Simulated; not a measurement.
**BSiH (singlet): one geometry, many settings at distance Si1–B2 = 2.468 Å**

Aim: run BSiH (singlet) at one geometry under a spread of methods and options, and see what each costs and gives.

Program: an electronic-structure code, Gaussian basis. Level of theory: the settings change from run to run. These are calculated values, not measurements.

18 further runs of the same task are left out: 2 for a mislabelled method, 13 that didn't finish, 3 set aside as unsound or not needed.

**1. The geometry**

The geometry derives from a PBE0/def2-TZVP stationary point (not a proven minimum). One bond is set to the value named and the two fragments are kept rigid.

3 atoms, charge 0, spin multiplicity 1.

Atoms are counted from 1 here; the program's logs count them from 0.

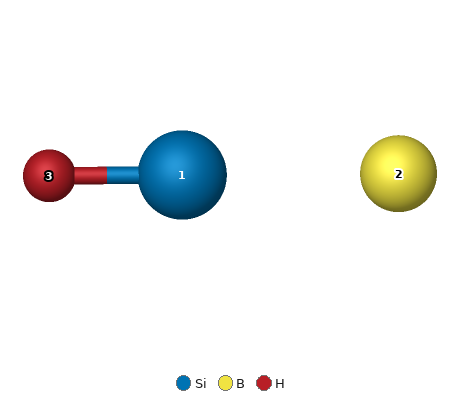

The geometry (silicon blue, boron yellow, hydrogen red); atoms are numbered from 1 in the order of the file.

**2. BCCD/cc-pVDZ**

in.yaml reads:

```yaml
crystal:
  periodic: [false, false, false]
  atoms:
    - {symbol: Si, position_ang: [0.000000, 0.000000, 0.317378]}
    - {symbol: B, position_ang: [0.000000, 0.000000, -2.150622]}
    - {symbol: H, position_ang: [0.000000, 0.000000, 1.833243]}
basis:
  gaussian: {orbitals: cc-pVDZ, point_charges: [{charge: 1.00, position_ang: [3.658, -0.240, 0.203]}]}
magnetization: {spin_polarized: true, initial_magnetization: 0}
hamiltonian: {xc: {name: PBE}, pseudopotentials: {relativity: none}}
correlation: {method: bccd, electrons: outside_noble_gas}
accuracy: high
scf: {omitted_lower_state_checks: [cluster_reference]}
```

Launch:

```sh
> dft run in.yaml --threads 1 --pin off --events-out ev --progress --plain --max-ram 2393MiB
```

The program printed, cut to the lines that bear on the results:

```text
Functional definition: PBE
  name "PBE"
  cite "Perdew, Burke & Ernzerhof, Phys. Rev. Lett. 77, 3865 (1996) doi:10.1103/PhysRevLett.77.3865"
  parent pbe
[...]
718 factors; integrals over basis functions are off by at most 3.7e-9 eV
[...]
mean field -8558.27011953 eV, -314.5106258890 hartree, gradient 9.0e-8 eV, S^2 0.932456; 12 other end points of the search recorded, 0 dependent functions left out
6 core orbitals not correlated: weight in the atoms' cores, before any rotation towards them, 1.000 or more for the frozen orbitals, at most 0.000 for the correlated occupied ones
reference -8542.80597658 eV, -313.9423291176 hartree; 4, 4 occupied and 27, 27 virtual orbitals, 718 factors
second order -4.29688803 eV of doubles, -0.40194557 eV of singles
cycle   1  -4.82680936 eV  change   -1.6e-1 eV  update   1.6e-1
[...]
cycle  44  -5.34329863 eV  change  -2.7e-10 eV  update  9.2e-10
WARN: the results are in doubt because among natural orbitals full CI differs from the method by +0.137 eV
Total energy: -8548.14927522 eV, -314.1386917206 hartree
In doubt: among natural orbitals full CI differs from the method by +0.137 eV
Checks for a lower state left out: cluster_reference
```

Run time: 15 s. Hardware: 1 thread of Arm Neoverse V1, shared host.

From the report: ⟨S²⟩ of the determinant 0.932 (pure singlet: 0.00); correlation -5.3433 eV; largest double amplitude 0.12. The determinant is far from a pure spin state, so its energy mixes those of several spin states (harmless only where they are near-degenerate, as at dissociation). The program marks this result as in doubt; its last lines say why.

**3. BCCD(T)/def2-mTZVP**

in.yaml reads:

```yaml
crystal:
  periodic: [false, false, false]
  atoms:
    - {symbol: Si, position_ang: [0.000000, 0.000000, 0.317378]}
    - {symbol: B, position_ang: [0.000000, 0.000000, -2.150622]}
    - {symbol: H, position_ang: [0.000000, 0.000000, 1.833243]}
basis:
  gaussian: {orbitals: def2-mTZVP}
magnetization: {spin_polarized: false}
hamiltonian: {xc: {name: B3LYP}}
correlation: {method: bccd_t, electrons: all}
accuracy: high
output: {forces: true}
```

Launched as before.

The program printed, cut to the lines that bear on the results:

```text
Functional definition: B3LYP
  name "B3LYP"
  cite "Stephens, Devlin, Chabalowski & Frisch, J. Phys. Chem. 98, 11623 (1994) doi:10.1021/j100096a001"
  cite "Becke, Phys. Rev. A 38, 3098 (1988) doi:10.1103/PhysRevA.38.3098"
  cite "Lee, Yang & Parr, Phys. Rev. B 37, 785 (1988) doi:10.1103/PhysRevB.37.785"
  cite "Vosko, Wilk & Nusair, Can. J. Phys. 58, 1200 (1980) doi:10.1139/p80-159"
[...]
740 factors; integrals over basis functions are off by at most 3.7e-9 eV
[...]
mean field -8563.28668614 eV, -314.6949813114 hartree, gradient 1.7e-8 eV, S^2 0.000000; 2 other end points of the search recorded, 0 dependent functions left out; unrestricted orbitals would lower it
unrestricted determinant -8543.19708727 eV, -313.9567021701 hartree, S^2 1.0698
reference -8541.73774169 eV, -313.9030722093 hartree; 10, 10 occupied and 34, 34 virtual orbitals, 740 factors
second order -5.66582945 eV of doubles, -0.38508798 eV of singles
cycle   1  -5.95245108 eV  change    7.6e-2 eV  update   1.8e-1
[...]
cycle  32  -6.58687374 eV  change   3.9e-10 eV  update  3.3e-10
perturbative correction -0.41799275 eV, -0.0153609502 hartree
[...]
Total energy: -8548.74260818 eV, -314.1604963048 hartree
Atom 0 at     0.000000     0.000000     0.317378 Å, force    -0.000000    -0.000000    -1.589025 eV/Å
Atom 1 at     0.000000     0.000000    -2.150622 Å, force     0.000000     0.000000     1.327896 eV/Å
Atom 2 at     0.000000     0.000000     1.833243 Å, force     0.000000    -0.000000     0.261128 eV/Å
Dipole moment:     0.000000    -0.000000     0.308155 e Å
```

Wall time 14 s (1 thread of Arm Neoverse V1, shared host).

From the report: correlation -7.0049 eV; largest double amplitude 0.24.

**4. CCSDT(Q) on RHF/STO-3G**

in.yaml: that of step 3 with these lines changed.

```diff
@@ -7,7 +7,6 @@
 basis:
-  gaussian: {orbitals: def2-mTZVP}
+  gaussian: {orbitals: STO-3G}
 magnetization: {spin_polarized: false}
-hamiltonian: {xc: {name: B3LYP}}
-correlation: {method: bccd_t, electrons: all}
-accuracy: high
+correlation: {method: ccsdt_q, electrons: all}
+scf: {lower_state_search: full}
 output: {forces: true}
```

Same command.

The program printed, cut to the lines that bear on the results:

```text
Functional definition: HF
  name "HF"
  cite "Fock, Z. Phys. 61, 126 (1930) doi:10.1007/BF01340294"
  parent pbe
[...]
232 factors; integrals over basis functions are off by at most 2.7e-8 eV
[...]
mean field -8438.83570518 eV, -310.1214921169 hartree, gradient 7.3e-7 eV, S^2 0.000000; 6 other end points of the search recorded, 0 dependent functions left out; unrestricted orbitals would lower it
[...]
determinant -8438.83570518 eV, -310.1214921169 hartree, with singles and doubles -8443.29453440 eV, -310.2853510687 hartree
determinant -8429.87481275 eV, -309.7921853940 hartree, with singles and doubles -8432.57345916 eV, -309.8913588206 hartree
unrestricted determinant -8441.26755599 eV, -310.2108609861 hartree, S^2 1.0135
reference -8438.83570518 eV, -310.1214921169 hartree; 10, 10 occupied and 5, 5 virtual orbitals, 232 factors
second order -3.11319511 eV of doubles, -0.00000000 eV of singles
cycle   1  -3.17344643 eV  change   -7.4e-1 eV  update   1.7e-1
[...]
cycle  29  -4.77524976 eV  change   -4.2e-7 eV  update   1.1e-6
perturbative correction -0.05604904 eV, -0.0020597642 hartree
WARN: these amplitudes may be one of several solutions (largest doubles amplitude 0.53, level shift 3.47 eV)
[...]
Total energy: -8443.66700398 eV, -310.2990390731 hartree
Atom 0 at     0.000000     0.000000     0.317378 Å, force     0.000000    -0.000000    -1.102785 eV/Å
Atom 1 at     0.000000     0.000000    -2.150622 Å, force     0.000000    -0.000000     1.349449 eV/Å
Atom 2 at     0.000000     0.000000     1.833243 Å, force    -0.000000    -0.000000    -0.246664 eV/Å
Dipole moment:    -0.000000     0.000000     0.256737 e Å
```

Wall time 42 s (1 thread of Arm Neoverse V1, shared host); peak memory 0.47 GiB.

From the report: correlation -4.8313 eV; T1 0.052; largest double amplitude 0.53. The report flags that the cluster equations may have other roots.

**5. All runs side by side**

 † marks a result that the program doubts.

```tsv
level	correlated	functions	energy (eV)	time
BCCD/cc-pVDZ (beside a point charge, on PBE orbitals) †	outside noble gas	37	-8548.1493	15 s
BCCD(T)/def2-mTZVP (on B3LYP orbitals)	all	44	-8548.7426	14 s
CCSDT(Q) on RHF/STO-3G †	all	15	-8443.6670	42 s
```

**6. What came out**

| quantity | value |
| --- | --- |
| runs | 3 |
| quickest | BCCD(T)/def2-mTZVP (on B3LYP orbitals), 14 s |
| slowest | CCSDT(Q) on RHF/STO-3G †, 42 s |

Total energies in different bases, with other cores or another treatment of relativity can't be set against each other. CCSDT(Q) on RHF/STO-3G † took 3 times as long as BCCD(T)/def2-mTZVP (on B3LYP orbitals); the jobs differ in more than the method.
